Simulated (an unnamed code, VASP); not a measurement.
# BaF2 (Frankdicksonite): VASP beside the unnamed code

Wanted: the spread between two codes on one cell, functional and k mesh. The cell comes out of the VASP series on this material, whose earlier steps may have relaxed, scaled or displaced it; both programs get it as it stands.

Main program and level: unnamed code; plane waves, with VASP 6.6.1 beside it; relaxation of cell and atoms at r2SCAN.

## 1. The structure

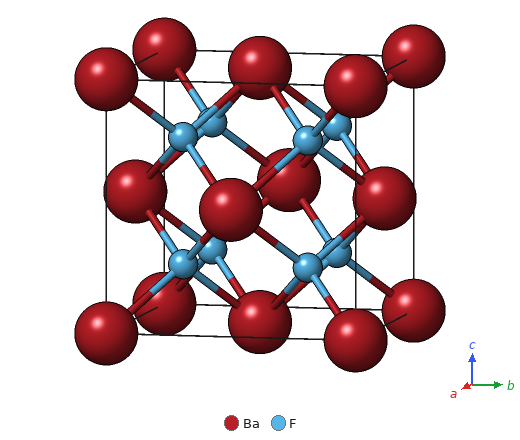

The cell as given, slightly off an axis (barium red, fluorine blue). This picture shows the conventional cell, with its axes. Some periodic images of atoms are drawn too.

## 2. The unnamed code: relaxation of cell and atoms, r2SCAN

The unnamed code runs on its default PAW (the set named soft_2) files.

The relaxed volume is the usual yardstick between codes: its relative difference is about their pressure difference at one cell divided by the bulk modulus.

Contents of input.yaml:

```yaml
crystal:
  lattice:
    - [0.0, 3.1141658031, 3.1141658031]
    - [3.1141658031, 0.0, 3.1141658031]
    - [3.1141658031, 3.1141658031, 0.0]
  atoms:
    - { symbol: Ba, position: [0.0, 0.0, 0.0] }
    - { symbol: F, position: [0.75, 0.75, 0.75] }
    - { symbol: F, position: [0.25, 0.25, 0.25] }
hamiltonian:
  xc: r2scan
  pseudopotentials: { kind: paw }
kpoints:
  mp_grid: { grid: [6, 6, 6] }
scf:
  occupations: { method: gaussian, width: 0.03 }
relax:
  f_tol: 0.01
  max_steps: 60
  cell: { stress_tol: 0.05 }
output:
  forces: true
  stress: true
  write_density: true
  write_potential: true
  elf: true
  volumetric_format: npy
```

Run with:

```
$ dft run input.yaml --threads 4 --pin off --max-ram 9216MiB --backend cpu --events-out ev --progress --plain --runs-dir out
```

Numbers of over 12 decimals in the logs are rounded to 6 here.

Output:

```text
Engine: dft, aarch64-unknown-linux-gnu
Pseudopotentials: kind: paw
Pseudopotential: Ba, paw, valence charge 10, recommended cutoff 500 eV (meta_gga), Ba.paw
Pseudopotential: F, paw, valence charge 7, recommended cutoff 500 eV (meta_gga), F.paw
Functional definition: r2SCAN
  parameter k0 = 0.174
  parameter k1 = 0.065
  parameter a1 = 4.9479
  exchange = r2scan_x(k0 = k0, k1 = k1, a1 = a1)
  correlation = r2scan_c
Crystal: 3 atoms, lattice volume = 60.403 Å³
Basis set: ecut = 500 eV, 1471 PW (Γ), exchange–correlation on 144×144×144 points (64 copies of the dense FFT grid, shifted against one another)
Bands: 16, of which v1, the nominal top of the filled ones, is band 12 counted from 1 (11 counted from 0)
Symmetry: 48 space group operations
Space group: Fm-3m (ITA 225), of the structure as read, at distance tolerance 3.9e-5 Å
k-points: 16 of 216
Non-local potential: Ba, projectors of the file, l = 0: 3, l = 1: 2, l = 2: 2, l = 3: 2
Non-local potential: F, projectors of the file, l = 0: 2, l = 1: 2, l = 2: 1
PAW form: soft (Blöchl's): semilocal exchange-correlation on the pseudo side does not see the compensation charge
PAW frozen core: Ba, regenerated for the run's functional (the file was generated under x = pbe(κ = 0.804, μ = 0.219515), c = pbe(β = 0.066725))
PAW frozen core: F, regenerated for the run's functional (the file was generated under x = pbe(κ = 0.804, μ = 0.219515), c = pbe(β = 0.066725))
PAW one-centre angular grid: Ba, 302 points (default); XC on 160 Gauss nodes
PAW one-centre angular grid: F, 302 points (default); XC on 160 Gauss nodes
Initial density: superposition of atomic densities (neutral atoms: chi_scale 0, normalization atom), corrected by the library's trained network
Initial wavefunctions: pseudopotential atomic-orbital guess
Functional: x = r2scan, c = r2scan; τ floored in thin density (d = 2e-4 eV/Å³)
SCF iter   1: F=—  HF=-7590.635802 eV  |F-HF|=—  |Δ(HF+E_count)|=         —  Δρ=9.04e-3  dr2=5.31e-2  dr2_τ=6.18e-2  ethr=1.77e-3  ⟨swp⟩=7.8  Hψ=1789  notcnv=0
preconditioner: auto → none  [insulator: Δε(μ)=7.704 eV  Ē_g=17.835 eV  σ=0.030 eV  W_gap=1.00  n_scr=14 (ndim 8)  ℏωp=23.4 eV  f_vac=0.141  D(μ)=0.00/eV (n_scr^D=0)  ε∞_Penn≈2.7]
SCF iter   2: F=—  HF=-7590.721299 eV  |F-HF|=—  |Δ(HF+E_count)|=   8.55e-2  Δρ=6.62e-3  dr2=9.95e-3  dr2_τ=2.34e-3  ethr=2.21e-4  ⟨swp⟩=3.1  Hψ=685  notcnv=0
SCF iter   3: F=—  HF=-7590.718868 eV  |F-HF|=—  |Δ(HF+E_count)|=   2.43e-3  Δρ=1.65e-3  dr2=7.30e-4  dr2_τ=1.57e-4  ethr=4.14e-5  ⟨swp⟩=2.2  Hψ=464  notcnv=0
SCF iter   4: F=—  HF=-7590.718795 eV  |F-HF|=—  |Δ(HF+E_count)|=   7.22e-5  Δρ=3.51e-4  dr2=2.17e-5  dr2_τ=5.68e-6  ethr=3.04e-6  ⟨swp⟩=2.1  Hψ=455  notcnv=0
SCF iter   5: F=—  HF=-7590.718802 eV  |F-HF|=—  |Δ(HF+E_count)|=   6.98e-6  Δρ=2.71e-5  dr2=2.53e-7  dr2_τ=3.95e-8  ethr=9.06e-8  ⟨swp⟩=2.0  Hψ=446  notcnv=0
SCF iter   6: F=-7590.718803 eV  HF=-7590.718803 eV  |F-HF|=1.66e-9  |Δ(HF+E_count)|=   3.52e-7  Δρ=3.26e-6  dr2=3.76e-9  dr2_τ=4.57e-10  ethr=4.17e-10  ⟨swp⟩=7.9  Hψ=1526  notcnv=0
SCF 1 converged in 6 iterations: F = -7590.718803 eV  dr2 = 3.76e-9
  greatest PAW one-centre occupation: 0.949 electrons in one spin orbital (limit 2), on the Ba atom at site 0 (counted from 0), in its partial waves of l = 0
relax step   1: F+E_penalty+E_count = -7590.71880265 eV  Δ(F+E_penalty+E_count) = +0.000e0 eV  max|allowed force component| = 9.252e-18 eV/Å  Δτ_max = 0.0000 Å  P = -0.954 GPa  Ω = 60.403 Å³  (6 SCF iters, dr2 threshold 1.00e-7 eV, accepted)
[...]
relax step   2: F+E_penalty+E_count = -7590.71843736 eV  Δ(F+E_penalty+E_count) = +3.653e-4 eV  max|allowed force component| = 3.932e-17 eV/Å  Δτ_max = 0.0000 Å  P = +1.212 GPa  Ω = 58.296 Å³  energy of the carried Pulay correction = +8.440e-4 eV  (5 SCF iters, dr2 threshold 3.00e-7 eV, rejected (line search))
[...]
relax step   3: F+E_penalty+E_count = -7590.72213829 eV  Δ(F+E_penalty+E_count) = -3.336e-3 eV  max|allowed force component| = 6.206e-17 eV/Å  Δτ_max = 0.0000 Å  P = -0.036 GPa  Ω = 59.457 Å³  energy of the carried Pulay correction = +3.729e-4 eV  (7 SCF iters, accepted)
[...]
relax step   4: F+E_penalty+E_count = -7590.72171330 eV  Δ(F+E_penalty+E_count) = +4.250e-4 eV  max|allowed force component| = 6.206e-17 eV/Å  Δτ_max = 0.0000 Å  P = -0.026 GPa  Ω = 59.457 Å³  stress off target by 2.64e-2 GPa  SCF on the basis re-selected at this cell (its energy is not comparable with the rows above)  (6 SCF iters)
basis re-selected at this cell: Δ(F+E_penalty+E_count) = +4.250e-4 eV, ΔP = +0.010 GPa vs the last step (what re-selecting the basis moved, of the pressure what is left beyond the Pulay correction that the steps carried, after the strain that the cell walked since its last selection, with what the two solves' SCF thresholds leave and, on support functions, any second-order correction that the steps lacked; it is no measure of the basis error at this ecutwfc). The dense FFT grid was sized anew with the basis: this SCF ran on 32×32×32 points, the steps before it on 36×36×36, so part of this shift can come from that change (see relax.cell in the input reference). [rest of the remark cut]
SCF converged after 6 iterations
Free energy (F): -7590.721713 eV
Harris-Foulkes:  -7590.721713 eV  (|F-HF|=1.82e-11)
Internal energy: -7590.721713 eV  (E = F + TS)
E sigma→0 (E₀):  -7590.721713 eV
Fermi energy:    6.323505 eV
--- Per-component energies (eV) ---
  E_band       = -119.548026
  E_kinetic    = 587.052070
  E_local      = -1551.980854  (includes V_loc(G=0)·N_el)
  E_nonlocal   = 201.013155
  E_hartree    = 588.420966
  E_xc         = -317.990428
  E_vxc        = -383.562942  (∫ρ·V_xc dr)
  E_paw        = -5657.270421  (= ΣΔE_a)
  E_vpaw       = -173.604634  (= ΣTr[D̂ρ^β])
  E_aug_tail   = 0.002090  (compensation charges beyond the density's cutoff)
  E_vtau       = 24.690975  (kinetic-family band-sum trace: ∫τ·v_τ [+ j·A + Jᵃ·Aᵃ] dr)
  E_ewald      = -1439.975925
  E_core_change = 0.007633  (= ΣΔE_core)
  E_smearing   = -0.000000  (= −TS)
  E_closure    = 0.000000  (closes the sum)
  Σ components = -7590.721713   (vs F -7590.721713, Δ=0.00e0)
--- Forces (eV/Å), atoms counted from 1 ---
  atom   1  Ba    -0.00000000     0.00000000     0.00000000
  atom   2  F     -0.00000000    -0.00000000    -0.00000000
  atom   3  F      0.00000000     0.00000000     0.00000000
  max |Σ_I F_I| component: 1.16e-17 eV/Å
--- Stress (GPa, compression-positive) ---
       -0.026392       0.000000       0.000000
        0.000000      -0.026392       0.000000
        0.000000       0.000000      -0.026392
  P = ⅓ Tr σ = -0.0264 GPa (-0.264 kbar)
--- Band table (eV; the first three rows and the last of 16) ---
  k-point 0: bands = [... 8 lower, 1.1612, 2.5276, 2.5276, 2.5276, 10.0406, 12.6150, 12.6150, 14.9677]
  k-point 1: bands = [... 8 lower, 1.4344, 2.3626, 2.4978, 2.4978, 10.6189, 12.5752, 12.5752, 14.6151]
  k-point 2: bands = [... 8 lower, 1.9740, 2.1095, 2.4592, 2.4592, 11.6804, 12.5477, 12.5477, 13.7273]
  k-point 15: bands = [... 8 lower, 2.2776, 2.2975, 2.3082, 2.4237, 10.5739, 12.9389, 13.3792, 14.0872]
--- Relaxed structure (3 steps of the walk, 2 accepted, 1 SCFs on fresh bases) ---
  F+E_penalty+E_count = -7590.72171330 eV   max|allowed force component| = 6.206e-17 eV/Å   (the final SCF, on the basis selected at the relaxed cell)
  cell:  # Å, volume = 59.4565 Å³
    - [0, 3.097822, 3.097822]
    - [3.097822, 0, 3.097822]
    - [3.097822, 3.097822, 0]
  atoms:
    - { symbol: Ba, position: [0, 0, 0] }
    - { symbol: F, position: [0.750000, 0.750000, 0.750000] }
    - { symbol: F, position: [0.25, 0.25, 0.25] }
```

Wall time 3.4 s (4 threads of Arm Neoverse V2, shared host); peak memory 0.53 GiB; 12 s of CPU time.

## 3. VASP: relaxation of cell and atoms, r2SCAN

The same cell, functional, mesh and smearing now go to VASP, with its own data sets and cutoff.

Lines of VASP's logs that name or quote its potential files are left out.

Contents of INCAR:

```
SYSTEM = BaF2
PREC = Accurate
ENCUT = 520
EDIFF = 1E-06
NELM = 100
ISMEAR = 0
SIGMA = 0.03
LREAL = .FALSE.
ALGO = Normal
METAGGA = R2SCAN
LASPH = .TRUE.
NBANDS = 18
LORBIT = 11
LWAVE = .FALSE.
LCHARG = .FALSE.
KPAR = 4
IBRION = 2
NSW = 50
ISIF = 3
EDIFFG = -0.006
```

Contents of POSCAR:

```
BaF2
1.0
    0.0000000000      3.1141658031      3.1141658031
    3.1141658031      0.0000000000      3.1141658031
    3.1141658031      3.1141658031      0.0000000000
Ba F
1 2
Direct
    0.0000000000      0.0000000000      0.0000000000
    0.7500000000      0.7500000000      0.7500000000
    0.2500000000      0.2500000000      0.2500000000
```

Contents of KPOINTS:

```
Automatic mesh
0
Gamma
6 6 6
0 0 0
```

PAW data sets: Ba_sv and F (PBE family, release 64).

Run with:

```
$ mpirun -np 4 vasp_std
```

Output:

```text
[banner, memory and clock lines left out]
running    4 mpi-ranks, on    1 nodes
 distrk:  each k-point on    1 cores,    4 groups
 distr:  one band on    1 cores,    1 groups

 POSCAR found type information on POSCAR BaF
 POSCAR found :  2 types and       3 ions
|                                                                             |
|               ----> ADVICE to this user running VASP <----                  |
|                                                                             |
|     You enforced a specific xc type in the INCAR file but a different       |
|     [... a line on the potential file left out ...]
|     I HOPE YOU KNOW WHAT YOU ARE DOING!                                     |
|                                                                             |

 LDA part: xc-table for (None), standard interpolation
 POSCAR, INCAR and KPOINTS ok, starting setup
 FFT: planning ... GRIDC
 FFT: planning ... GRID_SOFT
 FFT: planning ... GRID
 WAVECAR not read
 entering main loop
       N       E                     dE             d eps       ncg     rms          rms(c)
DAV:   1     0.119004582377E+03    0.11900E+03   -0.13549E+04   576   0.128E+03
DAV:   2    -0.469001737838E+02   -0.16590E+03   -0.15999E+03   732   0.279E+02
DAV:   3    -0.541272282725E+02   -0.72271E+01   -0.72050E+01   730   0.608E+01
DAV:   4    -0.542088600821E+02   -0.81632E-01   -0.81583E-01   762   0.608E+00
DAV:   5    -0.542104109869E+02   -0.15509E-02   -0.15505E-02   690   0.623E-01    0.779E+00
DAV:   6    -0.449950585827E+02    0.92154E+01   -0.36575E+00   728   0.175E+01    0.325E+00
DAV:   7    -0.450475844599E+02   -0.52526E-01   -0.13312E+00   652   0.846E+00    0.250E+00
DAV:   8    -0.453045644502E+02   -0.25698E+00   -0.18836E+00   592   0.106E+01    0.353E+00
DAV:   9    -0.450714421356E+02    0.23312E+00   -0.73895E-01   596   0.628E+00    0.645E-01
DAV:  10    -0.450641216452E+02    0.73205E-02   -0.85763E-02   664   0.214E+00    0.270E-01
DAV:  11    -0.450641179288E+02    0.37165E-05   -0.40995E-03   598   0.466E-01    0.131E-01
DAV:  12    -0.450641592965E+02   -0.41368E-04   -0.28735E-04   630   0.151E-01    0.677E-02
DAV:  13    -0.450641028175E+02    0.56479E-04   -0.38615E-04   678   0.140E-01    0.170E-02
DAV:  14    -0.450641017254E+02    0.10921E-05   -0.86643E-06   618   0.239E-02    0.690E-03
DAV:  15    -0.450641011657E+02    0.55972E-06   -0.21850E-06   536   0.114E-02
   1 F= -.45064101E+02 E0= -.45064101E+02  d E =-.450641E+02
 curvature:   0.00 expect dE= 0.000E+00 dE for cont linesearch  0.000E+00
 trial: gam= 0.00000 g(F)=  0.295E-48 g(S)=  0.989E-06 ort = 0.000E+00 (trialstep = 0.100E+01)
 search vector abs. value=  0.989E-06
 reached required accuracy - stopping structural energy minimisation
```

OUTCAR, selected parts (step 3):

```text
ion  position               nearest neighbor table
   1  0.000  0.000  0.000-   2 2.70   3 2.70   2 2.70   2 2.70   3 2.70   2 2.70   3 2.70   3 2.70

  LATTYP: Found a face centered cubic cell.
 ALAT       =     6.2283316062

 Subroutine GETGRP returns: Found 48 space group operations
 (whereof 48 operations were pure point group operations)

The static configuration has the point symmetry O_h .

 Found     16 irreducible k-points:

   k-points           NKPTS =     16   k-points in BZ     NKDIM =     16   number of bands    NBANDS=     18

   dimension x,y,z NGX =    36 NGY =   36 NGZ =   36
   dimension x,y,z NGXF=    72 NGYF=   72 NGZF=   72

   ENCUT  =  520.0 eV  38.22 Ry    6.18 a.u.   8.19  8.19  8.19*2*pi/ulx,y,z

   NELECT =      24.0000    total number of electrons

 k-points in reciprocal lattice and weights: Automatic mesh
   0.00000000  0.00000000  0.00000000       0.005
   0.16666667  0.00000000  0.00000000       0.037
   0.33333333  0.00000000  0.00000000       0.037
   0.50000000  0.00000000  0.00000000       0.019
   0.16666667  0.16666667  0.00000000       0.028
   0.33333333  0.16666667  0.00000000       0.111
   0.50000000  0.16666667  0.00000000       0.111
  -0.33333333  0.16666667  0.00000000       0.111
  -0.16666667  0.16666667  0.00000000       0.056
[...]
-0.33333333  0.33333333  0.16666667       0.111
  -0.33333333  0.50000000  0.16666667       0.056

 average (electrostatic) potential at core
       1 -42.3287       2 -81.9666       3 -81.9666

 E-fermi :  -2.4517

 k-point     1 :       0.0000    0.0000    0.0000
  band No.  band energies     occupation
    ...
      8      -4.0796      2.00000
      9      -4.0796      2.00000
     10      -2.7182      2.00000
     11      -2.7182      2.00000
     12      -2.7182      2.00000
     13       4.6284      0.00000
     14       7.2022      0.00000
     15       7.2022      0.00000
     16       9.5076      0.00000
     17       9.5077      0.00000
    ...

 k-point     2 :       0.1667    0.0000    0.0000
  band No.  band energies     occupation
    ...
      8      -3.9715      2.00000
      9      -3.8116      2.00000
     10      -2.8892      2.00000
     11      -2.7528      2.00000
     12      -2.7528      2.00000
     13       5.2053      0.00000
     14       7.1737      0.00000
     15       7.1737      0.00000
     16       9.1880      0.00000
     17       9.5359      0.00000
    ...

 k-point     3 :       0.3333    0.0000    0.0000
  band No.  band energies     occupation
    ...
      8      -3.7725      2.00000
      9      -3.2777      2.00000
     10      -3.1561      2.00000
     11      -2.8002      2.00000
     12      -2.8002      2.00000
     13       6.3038      0.00000
     14       7.1471      0.00000
     15       7.1471      0.00000
     16       8.4242      0.00000
     17       9.6328      0.00000
    ...

  Total       -0.0045268     -0.0045268     -0.0045268     -0.0000000      0.0000000      0.0000000
  in kB       -0.1200738     -0.1200738     -0.1200738     -0.0000000      0.0000000      0.0000000
  external PRESSURE =      -0.1200738 kB  Pullay stress =       0.0000000 kB

  energy-cutoff  :      520.00
  volume of cell :       60.40
      direct lattice vectors                 reciprocal lattice vectors
     0.000000000  3.114165803  3.114165803    -0.160556641  0.160556641  0.160556641
     3.114165803  0.000000000  3.114165803     0.160556641 -0.160556641  0.160556641
     3.114165803  3.114165803  0.000000000     0.160556641  0.160556641 -0.160556641

 POSITION                                       TOTAL-FORCE (eV/Angst)
 -----------------------------------------------------------------------------------
      0.00000      0.00000      0.00000        -0.000000     -0.000000     -0.000000
      4.67125      4.67125      4.67125        -0.000000     -0.000000     -0.000000
      1.55708      1.55708      1.55708         0.000000      0.000000      0.000000
 -----------------------------------------------------------------------------------
    total drift:                                0.000000      0.000000      0.000000

  FREE ENERGIE OF THE ION-ELECTRON SYSTEM (eV)
  ---------------------------------------------------
  free  energy   TOTEN  =       -45.0641011657 eV

  energy  without entropy=      -45.0641011657  energy(sigma->0) =      -45.06410117

 reached required accuracy - stopping structural energy minimisation

 total charge
# of ion       s       p       d       tot
------------------------------------------
    1        2.008   5.661   0.202   7.871
    2        1.738   4.387   0.000   6.125
    3        1.738   4.387   0.000   6.125
--------------------------------------------------
tot          5.483  14.435   0.202  20.120

[... 3 further parts left out ...]
```

CONTCAR:

```
BaF2
   1.00000000000000
     0.0000000000000000    3.1141658031000001    3.1141658031000001
     3.1141658031000001    0.0000000000000000    3.1141658031000001
     3.1141658031000001    3.1141658031000001    0.0000000000000000
  Ba              F
     1     2
Direct
     0.0000000000000000    0.0000000000000000    0.0000000000000000
     0.7500000000000000    0.7500000000000000    0.7500000000000000
     0.2500000000000000    0.2500000000000000    0.2500000000000000
```

## 4. Side by side

Known differences besides the PAW data sets themselves: VASP keeps PBE cores, the unnamed code makes them for the functional; both relaxations stop at a tolerance, which leaves soft axes loose, and VASP keeps its plane-wave basis; the cutoff is 500 eV in the unnamed code and 520 eV in VASP; the unnamed code adds a Pulay correction to the stress that steers its cell, VASP none. Total energies have different zeros and are not compared.

Compared:

```csv
quantity,unnamed code,VASP,difference
volume (Å³),59.46,60.40,-1.57 %
"edge a after relaxation, in the typed setting (Å)",4.381,4.404,-0.52 %
```

The walks stopped with -0.03 GPa left in the unnamed code and -0.01 GPa in VASP; each walk ends within a tolerance, so the volume difference is uncertain by about these residues over the bulk modulus, most in soft cells.

A further unnamed-code single point at VASP's end cell gives -0.95 GPa where VASP has -0.01 GPa.

## 5. Summary of results

```json
{
 "difference in volume (relaxation of cell and atoms, r2SCAN)": "-1.6 %"
}
```

**Reading.** The difference in volume is -1.6 % (relaxation of cell and atoms, r2SCAN), beyond the 1.2 % picked in this series as the mark of a large difference, as far as the stopping tolerances let one tell. A pressure difference of -0.94 GPa at VASP's end cell goes with -1.6 % of volume. How closely two codes agree says nothing of how well the functional describes the real material.

[Lines on the potential files, build, host, timing and source positions are cut from VASP's logs without a mark.]

[Logs are printed without paths, hosts, clocks, repeated set-up lines and the standing remarks that a program may print on its own settings, such as how far it seeks lower states.]

[Hosts, paths, dates, database ids (printed as entryN), source tags and the programs' standing remarks are cut or masked in the printed files.]
